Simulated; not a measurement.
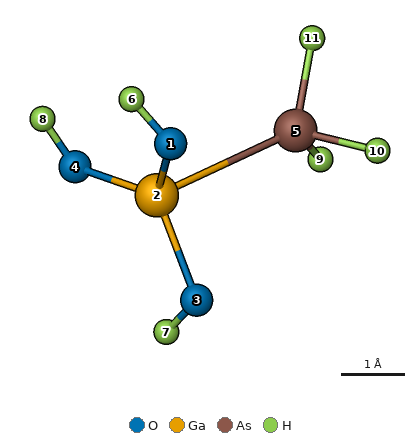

Fig. 1: The structure as given in the input (ball-and-stick view, seen at a tilt; atoms are numbered from 1 in the order of the input). Sticks mark near contacts. Bond lengths as drawn: As–Ga 2.71 Å, As–H 1.51 Å, Ga–O 1.79 to 1.80 Å and H–O 0.96 Å.

## Single-point calculation, with input and output: GaAsH6O3 (charge +1)

System: GaAsH6O3, charge +1, multiplicity 2.
Method: ROKS BLYP/def2-TZVP.

The geometry comes from this level: PBE0-D4/def2-TZVP. Figures and captions count atoms from 1; the log counts them from 0 in places.

### Input file
```yaml
crystal:
  periodic: [false, false, false]
  atoms:
    - {symbol: O, position_ang: [-1.998228, 0.243958, 0.774268]}
    - {symbol: Ga, position_ang: [-0.344921, -0.459136, 0.824035]}
    - {symbol: O, position_ang: [0.819135, 0.269627, 1.978282]}
    - {symbol: O, position_ang: [0.007730, -2.149026, 0.307993]}
    - {symbol: As, position_ang: [0.649664, 1.000005, -1.227225]}
    - {symbol: H, position_ang: [-2.664264, -0.354184, 0.432125]}
    - {symbol: H, position_ang: [1.487247, -0.361677, 2.253660]}
    - {symbol: H, position_ang: [-0.739831, -2.618157, -0.065187]}
    - {symbol: H, position_ang: [2.113576, 0.894940, -1.576027]}
    - {symbol: H, position_ang: [0.610444, 2.494694, -1.037618]}
    - {symbol: H, position_ang: [0.124847, 0.981854, -2.643607]}
basis:
  gaussian: {orbitals: def2-TZVP}
total_charge: 1
magnetization: {spin_polarized: false, initial_magnetization: 1}
hamiltonian: {xc: {name: BLYP}}
output: {forces: true}
```

Machine: 4 threads of Arm Neoverse V2, 23 GiB of memory available, shared host.

Run as:
```bash
dft run in.yaml --threads 4 --pin off --events-out ev --progress --plain --max-ram 11315MiB
```

### The program's output
```
Functional definition: BLYP
  name "BLYP"
  cite "Becke, Phys. Rev. A 38, 3098 (1988) doi:10.1103/PhysRevA.38.3098"
  cite "Lee, Yang & Parr, Phys. Rev. B 37, 785 (1988) doi:10.1103/PhysRevB.37.785"
  parameter beta = 0.0042
  parameter a = 0.04918
  parameter b = 0.132
  parameter c = 0.2533
  parameter d = 0.349
  exchange = b88_x(beta = beta)
  correlation = lyp_c(a = a, b = b, c = c, d = d)
1458 factors; their error is unknown
mean field evaluation 1: about -119415.2746 eV, gradient 1.6e2 eV
mean field evaluation 2: about -118897.4020 eV, gradient 3.6e2 eV
mean field evaluation 4: about -119445.5215 eV, gradient 6.6e1 eV
mean field evaluation 8: about -119450.4830 eV, gradient 4.2e1 eV
mean field evaluation 16: about -119455.7012 eV, gradient 1.2e1 eV
mean field evaluation 32: about -119267.6870 eV, gradient 3.2e2 eV
mean field evaluation 64: about -119455.5728 eV, gradient 4.4e0 eV
mean field evaluation 96: about -119408.4294 eV, gradient 8.5e1 eV
mean field -119456.11359390 eV, -4389.9312043139 hartree, gradient 2.3e-5 eV, S^2 0.750000; 10 other end points of the search recorded, 0 dependent functions left out
the calculation of the forces begins
reference -119456.11397075 eV, -4389.9312181630 hartree; 47, 46 occupied and 178, 179 virtual orbitals, 1458 factors
Total energy: -119456.11397075 eV, -4389.9312181630 hartree
Atom 0 at    -1.998228     0.243958     0.774268 Å, force     0.014993     0.949883     0.153476 eV/Å
Atom 1 at    -0.344921    -0.459136     0.824035 Å, force    -0.217544    -0.093724    -0.026544 eV/Å
Atom 2 at     0.819135     0.269627     1.978282 Å, force    -0.020978     0.964281     0.065583 eV/Å
Atom 3 at     0.007730    -2.149026     0.307993 Å, force     0.893660    -0.124913    -0.044645 eV/Å
Atom 4 at     0.649664     1.000005    -1.227225 Å, force     0.371938     0.536362    -0.509525 eV/Å
Atom 5 at    -2.664264    -0.354184     0.432125 Å, force    -0.813552    -0.494370    -0.324379 eV/Å
Atom 6 at     1.487247    -0.361677     2.253660 Å, force     0.795475    -0.546928     0.426082 eV/Å
Atom 7 at    -0.739831    -2.618157    -0.065187 Å, force    -0.657882    -0.643533    -0.367122 eV/Å
Atom 8 at     2.113576     0.894940    -1.576027 Å, force     0.218301    -0.335825     0.250033 eV/Å
Atom 9 at     0.610444     2.494694    -1.037618 Å, force    -0.205102     0.140467     0.402216 eV/Å
Atom 10 at     0.124847     0.981854    -2.643607 Å, force    -0.379310    -0.351700    -0.025176 eV/Å
Dipole moment:     0.025617    -0.099305    -0.650191 e Å
```

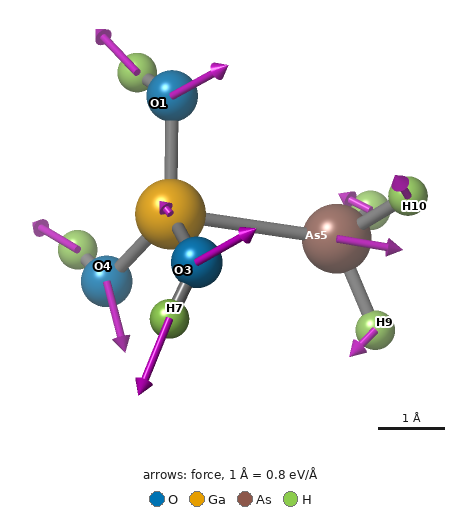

Fig. 2: Forces on the atoms as pink arrows (ball-and-stick view, seen at a tilt; atoms are numbered from 1 in the order of the input). The largest act on H7 (1.06 eV/Å); H6 (1.01 eV/Å); H8 (0.99 eV/Å); O3 (0.97 eV/Å), among others. The geometry is not a stationary point of this energy.

### Summary

| quantity | value |
| --- | --- |
| outcome | converged |
| total energy | −119456.1140 eV |
| ⟨S²⟩ | 0.750 |
| SCF solution under orbital rotations | stable |
| largest force (length of the vector) | 1.055 eV/Å |
| wall time | 29 s (CPU time 1.8 min) |
| peak memory | 0.74 GiB |
